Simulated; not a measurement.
# K: thermal expansion from first principles

K in the cubic space group Im3̄m, with a = 5.282 Å. Computed with PBE phonons from the program in the quasi-harmonic approximation.

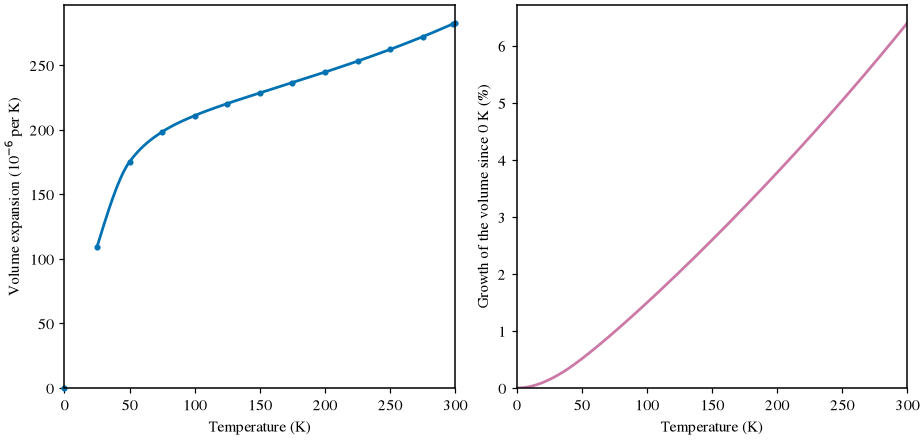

At 300 K the volume grows by 282.8 × 10⁻⁶ per kelvin, which is 94.3 × 10⁻⁶ for a length. From 0 to 300 K the volume grows by 6.41 % in all. The quasi-harmonic approximation behind this lets the phonons depend on the volume and on nothing else, which fails near melting.

The run (DFPT phonons and thermal expansion, PBE, K, 1 atom, k-mesh 12×12×12, cutoff 487.2 eV, q-mesh 4×4×4) took 12 min on 4 threads of Intel Xeon Platinum 8488C (Sapphire Rapids), shared host.
